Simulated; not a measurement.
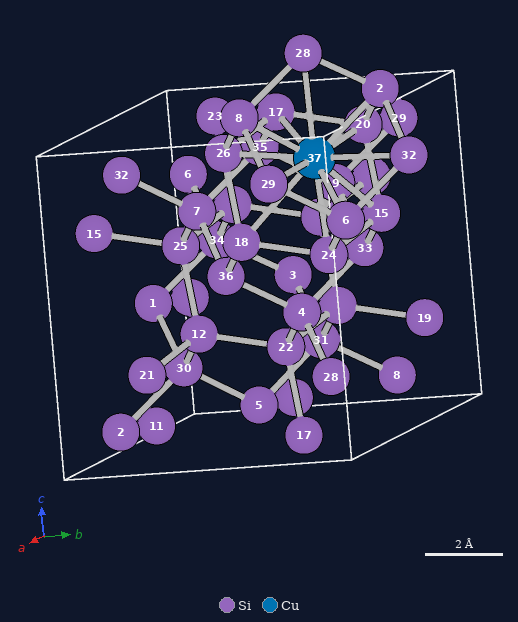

Figure 1. The input geometry (ball-and-stick view of the cell of the calculation, seen slightly off an axis; bonded neighbours outside the cell are drawn too; atoms are numbered from 1 in the order of the input). An atom can appear more than once, as a periodic image. Near neighbours in the periodic cell (some may lie outside the picture): Si has 4 Si at 2.35 to 2.38 Å; Si has 1 Cu at 2.50 to 3.10 Å and 4 Si at 2.36 to 2.43 Å; Cu has 12 Si at 2.50 to 3.10 Å.

**Run report: CuSi₃₆ (charge +1), geometry relaxation (part 1 of 3)**

CuSi₃₆ (defect cell, 37 atoms in the cell, total charge +1), computed with DFT PBE, scalar-relativistic, plane waves, PAW, spin-polarised.

The structure derives from a Materials Project entry. It belongs to a series of runs on one base structure; here: Cu interstitial, charge +1, atoms relaxed at the host's cell, started again with a moment of 2 μB. Figures and captions count atoms from 1; the log counts them from 0 in places.

**Output**
```
Engine: dft, aarch64-unknown-linux-gnu
Pseudopotentials: kind: paw
Pseudopotential: Si, paw, valence charge 4, recommended cutoff 420 eV (normal), Si.paw
Pseudopotential: Cu, paw, valence charge 19, recommended cutoff 420 eV (normal), Cu.paw
Functional definition: PBE
  parameter kappa = 0.804
  parameter beta = 0.06672455060314922
  exchange = pbe_x(kappa = kappa, mu = beta*pi^2/3)
  correlation = pbe_c(beta = beta)
Crystal: 37 atoms, lattice volume = 735.840 Å³
Basis set: ecut = 420 eV, 14403 PW (Γ), exchange–correlation on 128×128×128 points (8 copies of the dense FFT grid, shifted against one another)
Bands: 119, of which v1, the nominal top of the filled ones, is band 81 counted from 1 (80 counted from 0)
Symmetry: 1 space group operations
Space group: P1 (ITA 1), of the structure as read, at distance tolerance 9.0e-5 Å
Magnetic group: BNS 1.1 (UNI 1), of the structure as read, at distance tolerance 9.0e-5 Å
k-points: 4 of 8 (time reversal used)
Non-local potential: Si, projectors of the file, l = 0: 2, l = 1: 2, l = 2: 2
Non-local potential: Cu, projectors of the file, l = 0: 3, l = 1: 2, l = 2: 3, l = 3: 1
PAW form: soft (Blöchl's): semilocal exchange-correlation on the pseudo side does not see the compensation charge
PAW one-centre angular grid: Si, 110 points (default); XC on 64 Gauss nodes
PAW one-centre angular grid: Cu, 590 points (default); XC on 64 Gauss nodes
Initial density: superposition of atomic densities (chi_scale 0.1, normalization cell)
Starting moments: Σ|m| = 2 μB on 1 of 37 sites
Initial wavefunctions: pseudopotential atomic-orbital guess
Functional: x = pbe(κ = 0.804, μ = 0.2195149727645171), c = pbe(β = 0.06672455060314922)
SCF iter   1: F=—  HF=-29521.394647 eV  |F-HF|=—  |Δ(HF+E_count)|=         —  Δρ=4.28e-2 (↑4.28e-2 ↓3.26e-2)  dr2=1.52e1  dr2_m=6.10e0  M=0.000 μB ∫|m|=0.565 μB  β_m=0.30  ethr=3.10e-3  ⟨swp⟩=6.1  Hψ=4330  notcnv=0  defer=100
preconditioner: auto → Resta (q_TF=auto, 2.120 Å⁻¹)  ε∞=5.8  [insulator: Δε(μ)=0.429 eV  Ē_g=7.780 eV  σ=0.020 eV  W_gap=1.00  n_scr=112 (ndim 8)  ℏωp=17.0 eV  f_vac=0.000  D(μ)=0.00/eV (n_scr^D=0)  ε∞_Penn≈5.8]
spin=Collinear: Resta preconditioning applied to the charge; magnetization (m = ρ↑ − ρ↓) channel mixes plain (no charge-response kernel on spin).
SCF iter   2: F=—  HF=-29520.316389 eV  |F-HF|=—  |Δ(HF+E_count)|=    1.08e0  Δρ=3.18e-2 (↑2.71e-2 ↓3.18e-2)  dr2=8.37e0  dr2_m=3.89e0  M=0.000 μB ∫|m|=0.301 μB  β_m=0.30  ethr=3.10e-3  ⟨swp⟩=2.0  Hψ=1443  notcnv=0  defer=230
SCF iter   3: F=—  HF=-29519.182611 eV  |F-HF|=—  |Δ(HF+E_count)|=    1.13e0  Δρ=2.64e-2 (↑2.64e-2 ↓9.40e-3)  dr2=3.35e0  dr2_m=1.74e0  M=0.000 μB ∫|m|=0.378 μB  β_m=0.30  ethr=3.10e-3  ⟨swp⟩=2.4  Hψ=1444  notcnv=0  defer=236
SCF iter   4: F=—  HF=-29518.705223 eV  |F-HF|=—  |Δ(HF+E_count)|=   4.77e-1  Δρ=1.41e-2 (↑1.28e-2 ↓1.41e-2)  dr2=1.09e-1  dr2_m=1.20e0  M=0.000 μB ∫|m|=0.192 μB  β_m=0.30  ethr=2.07e-3  ⟨swp⟩=2.0  Hψ=1477  notcnv=0  defer=252
SCF iter   5: F=—  HF=-29518.802146 eV  |F-HF|=—  |Δ(HF+E_count)|=   9.69e-2  Δρ=1.02e-2 (↑9.63e-3 ↓1.02e-2)  dr2=4.61e-2  dr2_m=6.56e-1  M=0.000 μB ∫|m|=0.150 μB  β_m=0.30  ethr=6.70e-5  ⟨swp⟩=2.4  Hψ=1210  notcnv=0  defer=252
SCF iter   6: F=—  HF=-29518.880318 eV  |F-HF|=—  |Δ(HF+E_count)|=   7.82e-2  Δρ=7.41e-3 (↑7.22e-3 ↓7.41e-3)  dr2=6.86e-3  dr2_m=3.60e-1  M=0.000 μB ∫|m|=0.116 μB  β_m=0.30  ethr=2.85e-5  ⟨swp⟩=3.0  Hψ=1364  notcnv=0  defer=252
SCF iter   7: F=—  HF=-29518.903450 eV  |F-HF|=—  |Δ(HF+E_count)|=   2.31e-2  Δρ=5.55e-3 (↑5.55e-3 ↓5.30e-3)  dr2=8.21e-4  dr2_m=1.98e-1  M=0.000 μB ∫|m|=0.091 μB  β_m=0.30  ethr=4.23e-6  ⟨swp⟩=2.0  Hψ=1449  notcnv=0  defer=252
SCF iter   8: F=—  HF=-29518.914740 eV  |F-HF|=—  |Δ(HF+E_count)|=   1.13e-2  Δρ=4.14e-3 (↑4.14e-3 ↓3.94e-3)  dr2=4.33e-4  dr2_m=1.10e-1  M=0.000 μB ∫|m|=0.071 μB  β_m=0.30  ethr=5.07e-7  ⟨swp⟩=2.0  Hψ=1346  notcnv=0  defer=252
Mixer restart at iter 8: flushing history
spin-set hold released at iteration 8 (site moments contracting): the magnetisation degrees of freedom join the quasi-Newton model from the next iteration; the mixer history was flushed
SCF iter   9: F=—  HF=-29518.920717 eV  |F-HF|=—  |Δ(HF+E_count)|=   5.98e-3  Δρ=3.02e-3 (↑3.02e-3 ↓3.00e-3)  dr2=8.84e-5  dr2_m=6.12e-2  M=0.000 μB ∫|m|=0.055 μB  β_m=0.65  ethr=2.67e-7  ⟨swp⟩=2.0  Hψ=1336  notcnv=0  defer=252
SCF iter  10: F=—  HF=-29518.929530 eV  |F-HF|=—  |Δ(HF+E_count)|=   8.81e-3  Δρ=5.62e-4 (↑5.62e-4 ↓5.17e-4)  dr2=5.78e-3  dr2_m=1.27e-5  M=0.000 μB ∫|m|=0.008 μB  β_m=0.45  ethr=5.46e-8  ⟨swp⟩=3.4  Hψ=1859  notcnv=0  defer=252
SCF iter  11: F=—  HF=-29518.928418 eV  |F-HF|=—  |Δ(HF+E_count)|=   1.11e-3  Δρ=5.69e-5 (↑5.54e-5 ↓5.69e-5)  dr2=3.04e-5  dr2_m=1.27e-5  M=0.000 μB ∫|m|=0.008 μB  β_m=0.66  ethr=5.46e-8  ⟨swp⟩=3.0  Hψ=1824  notcnv=0  defer=252
SCF iter  12: F=—  HF=-29518.928450 eV  |F-HF|=—  |Δ(HF+E_count)|=   3.17e-5  Δρ=3.08e-5 (↑2.19e-5 ↓3.08e-5)  dr2=5.67e-6  dr2_m=3.14e-6  M=0.000 μB ∫|m|=0.004 μB  β_m=0.83  ethr=9.65e-9  ⟨swp⟩=19.5  Hψ=9897  notcnv=0
SCF iter  13: F=—  HF=-29518.928461 eV  |F-HF|=—  |Δ(HF+E_count)|=   1.11e-5  Δρ=4.55e-6 (↑2.68e-6 ↓4.55e-6)  dr2=1.98e-7  dr2_m=6.27e-8  M=0.000 μB ∫|m|=0.001 μB  β_m=0.91  ethr=3.50e-9  ⟨swp⟩=11.0  Hψ=7293  notcnv=0
SCF iter  14: F=-29518.928461 eV  HF=-29518.928461 eV  |F-HF|=2.48e-8  |Δ(HF+E_count)|=   2.86e-7  Δρ=1.26e-6 (↑1.26e-6 ↓9.06e-7)  dr2=2.94e-8  dr2_m=4.79e-9  M=0.000 μB ∫|m|=0.000 μB  ethr=1.22e-10  ⟨swp⟩=8.0  Hψ=4981  notcnv=0
WARN: the starting moments were not kept: the SCF closed with an absolute magnetisation of 2.4e-4 μB, where they sum to 2 μB in size (1 site). That is at most 0.1 of that sum. Measured as dr2_m measures the in/out step, that magnetisation stands 1.8e-9 eV from none, at or under the dr2_threshold of 1.6e-5 eV: it is no larger than a step whose dr2_m would equal this threshold. The system may hold no moment; this SCF shows only that its start led to no more than that. To try another start: raise the starting moments (crystal.atoms[].spin, magnetization.per_species, magnetization.initial_magnetization, or on a non-collinear deck that types none of these the spinor_matrix: blocks that start its atoms; where the total moment is fixed, keep their sum and leave initial_magnetization as it is; typed ones take the place of any that the run laid by itself, positive ones on a crystal's lanthanoids without a Hubbard term where scf.initial_density.shell_occupations: [] is typed) or, if the notice of its spin-set hold's release reads "site moments contracting" or "site moments show no strong build", lengthen the hold (scf.mixing.spin_hold: { on: { confirm: 4 } }). Each may lead to a state that holds a moment. A second SCF, from the converged charge density, with the starting moments and any scf.initial_density.shell_occupations laid on it anew, would have followed, and was not run: the deck does not ask for one (magnetization.retry_lost_moments is false, the default). To let it run, set magnetization.retry_lost_moments: true and run the deck again, where that key's refused combinations let it; where memory then withholds it, that run's warning says so.
SCF 1 converged in 14 iterations: F = -29518.928461 eV  dr2 = 2.94e-8
  greatest PAW one-centre occupation: 1.000 electrons in one spin orbital (limit 2), on the Cu atom at site 36 (counted from 0), in its partial waves of l = 0
relax step   1: F+E_penalty+E_count = -29518.92846106 eV  Δ(F+E_penalty+E_count) = +0.000e0 eV  max|allowed force component| = 1.152e-2 eV/Å  Δτ_max = 0.0000 Å  (14 SCF iters, dr2 threshold 1.56e-5 eV, accepted)
Initial density: handed on by an earlier stage of this run
Starting moments: Σ|m| = 2 μB on 1 of 37 sites; this step starts from the density that it was given
Initial wavefunctions: those handed on with the density
iter 1 solved again at ethr=1.80e-11 eV; its pass at ethr=3.10e-3 eV (dr2=2.92e-8 eV) is discarded
SCF iter   1: F=—  HF=-29518.928461 eV  |F-HF|=—  |Δ(HF+E_count)|=         —  Δρ=1.26e-6 (↑1.26e-6 ↓9.06e-7)  dr2=2.94e-8  dr2_m=4.79e-9  M=0.000 μB ∫|m|=0.000 μB  β_m=0.30  ethr=1.80e-11  ⟨swp⟩=1.0  Hψ=2256  notcnv=0
preconditioner: auto → Resta (q_TF=auto, 2.120 Å⁻¹)  ε∞=5.9  [insulator: Δε(μ)=0.299 eV  Ē_g=7.696 eV  σ=0.020 eV  W_gap=1.00  n_scr=112 (ndim 8)  ℏωp=17.0 eV  f_vac=0.000  D(μ)=0.00/eV (n_scr^D=0)  ε∞_Penn≈5.9]
spin=Collinear: Resta preconditioning applied to the charge; magnetization (m = ρ↑ − ρ↓) channel mixes plain (no charge-response kernel on spin).
iter 2 did not close the SCF: its close was put off for a magnetic moment that had not settled (scf_convergence_deferred on its scf_iter line)
SCF iter   2: F=-29518.928461 eV  HF=-29518.928461 eV  |F-HF|=2.19e-8  |Δ(HF+E_count)|=   1.33e-8  Δρ=8.97e-7 (↑8.97e-7 ↓7.80e-7)  dr2=1.37e-8  dr2_m=3.20e-9  M=0.000 μB ∫|m|=0.000 μB  β_m=0.65  ethr=1.80e-11  ⟨swp⟩=6.9  Hψ=4144  notcnv=0
iter 3 did not close the SCF: its close was put off for a magnetic moment that had not settled (scf_convergence_deferred on its scf_iter line)
SCF iter   3: F=-29518.928461 eV  HF=-29518.928461 eV  |F-HF|=1.86e-8  |Δ(HF+E_count)|=   2.95e-8  Δρ=1.15e-6 (↑1.15e-6 ↓7.78e-7)  dr2=1.90e-8  dr2_m=3.76e-10  M=0.000 μB ∫|m|=0.000 μB  β_m=0.51  ethr=8.46e-12  ⟨swp⟩=5.0  Hψ=4691  notcnv=0
SCF iter   4: F=-29518.928461 eV  HF=-29518.928461 eV  |F-HF|=1.51e-9  |Δ(HF+E_count)|=  9.46e-11  Δρ=4.41e-7 (↑2.43e-7 ↓4.41e-7)  dr2=3.03e-9  dr2_m=9.31e-11  M=0.000 μB ∫|m|=0.000 μB  ethr=8.46e-12  ⟨swp⟩=5.0  Hψ=4554  notcnv=0
the starting moments were not kept: the SCF closed with an absolute magnetisation of 2.2e-5 μB, where they sum to 2 μB in size (1 site). That is at most 0.1 of that sum. Measured as dr2_m measures the in/out step, that magnetisation stands 1.8e-11 eV from none, at or under the dr2_threshold of 1.0e-7 eV: it is no larger than a step whose dr2_m would equal this threshold.
SCF 2 converged in 4 iterations: F = -29518.928461 eV  dr2 = 3.03e-9
relax step   2: F+E_penalty+E_count = -29518.92846108 eV  Δ(F+E_penalty+E_count) = -1.640e-8 eV  max|allowed force component| = 1.153e-2 eV/Å  Δτ_max = 0.0000 Å  (4 SCF iters, accepted)
```

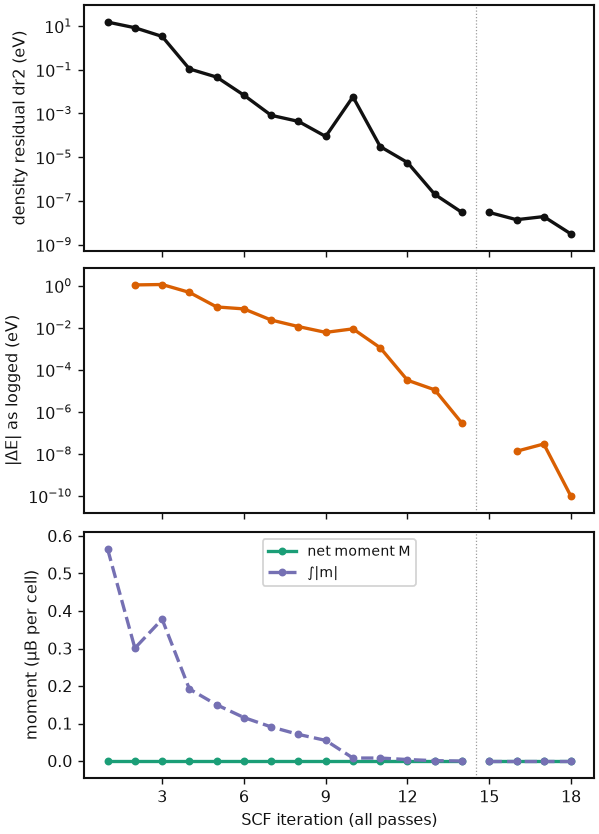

Figure 2. Convergence of the self-consistent field: density residual dr2, size of the energy change and magnetic moment against the SCF iteration. The dotted lines part the SCF passes of the relaxation: geometry steps, rejected trials and re-solves on a re-selected basis. The passes take 14 and 4 iterations. The net moment stays at 0.0 μB per cell, and ∫|m| falls to zero.

```
SCF converged after 4 iterations
Magnetization: 0.0000 μB (81.0000 up, 81.0000 down)
Absolute magnetization: 0.0000 μB (∫|ρ↑−ρ↓|, with the PAW one-centre terms)
Spin contamination: 0.0000 ħ² per cell (⟨S²⟩ above its minimum at these occupations)
Per-site moments (μB) at R_I (Å): [(-8.944925040165801e-8, 0.9718187839361564), (-3.0777984933225565e-8, 0.9736710008715387), (-9.08386404265827e-8, 0.9718513281375862), (2.567285428110763e-8, 0.9723540635276678), (-9.008423712136165e-8, 0.9718404815170771), (-3.102952777109396e-8, 0.9737809728955912), (2.7262722750084886e-8, 0.9725275092475185), (-3.3791393584731034e-8, 0.9739672821799352), (2.5022421257159556e-8, 0.9723445507070533), (2.757158371457433e-7, 0.971415402718334), (2.714661179128402e-7, 0.9713557826574825), (-1.571005946359902e-8, 0.9724570521293457), (-1.5641554444979023e-8, 0.9724015287921841), (2.710362826170706e-7, 0.9713114215859316), (1.392520037128497e-7, 0.9731121058372848), (-1.4836712825142504e-8, 0.9723606547943611), (1.396961285166743e-7, 0.973311733835864), (1.3924387592211257e-7, 0.9732960000322577), (-8.42877915542626e-8, 0.9713557826574825), (-6.558768322679891e-8, 0.9766664337287558), (-8.422699631414308e-8, 0.9713114215859316), (6.451770705410725e-9, 0.973311733835864), (-8.293918159014472e-8, 0.9713740844311869), (-6.711247730023186e-8, 0.9771634314781767), (6.196405933886817e-9, 0.9731121058372848), (-6.397710056703644e-8, 0.9769785749684273), (5.467813444120881e-9, 0.9730927658066237), (9.467952868736748e-8, 0.9733137839316072), (9.495461863639319e-8, 0.9737972550921641), (3.3518973564553447e-7, 0.9719247926436169), (3.395306984947417e-7, 0.9718404815170771), (9.376350232143049e-8, 0.973713806038513), (-4.602057007408423e-8, 0.972000530052967), (3.363968145677691e-7, 0.9718187839361564), (-4.748056462922169e-8, 0.9721455481038096), (-4.842743602159853e-8, 0.9718513281375862), (7.709101652968041e-7, 1.0316709580475587)]
Free energy (F): -29518.928461 eV
Harris-Foulkes:  -29518.928461 eV  (|F-HF|=1.51e-9)
Internal energy: -29518.928461 eV  (E = F + TS)
E sigma→0 (E₀):  -29518.928461 eV
Fermi energy:    6.406063 eV
--- Per-component energies (eV) ---
  E_band       = -377.693197
  E_kinetic    = 1737.321300
  E_local      = -8942.810590  (includes V_loc(G=0)·N_el)
  E_nonlocal   = 1325.743125
  E_hartree    = 3918.991231
  E_xc         = -2063.534743
  E_vxc        = -1781.900860  (∫ρ·V_xc dr)
  E_paw        = -20129.512788  (= ΣΔE_a)
  E_vpaw       = -554.022820  (= ΣTr[D̂ρ^β])
  E_aug_tail   = 0.000498  (compensation charges beyond the density's cutoff)
  E_ewald      = -5365.126495
  E_smearing   = -0.000000  (= −TS)
  E_closure    = 0.000000  (closes the sum)
  E_deformation_potential = 12.675325  (in the stress; not in F)
  Σ components = -29518.928461   (vs F -29518.928461, Δ=0.00e0)
```

Time and hardware: the PBE relaxation behind this (37 atoms in its input) took 1.8 min on 4 threads of Arm Neoverse V1, with a peak memory of 2.1 GiB. The command was `dft run input.yaml --threads 4 --pin off --max-ram 10240MiB --backend cpu --events-out ev --progress --plain --runs-dir out`. The machine was shared, so the time is rough. The program was a development build.
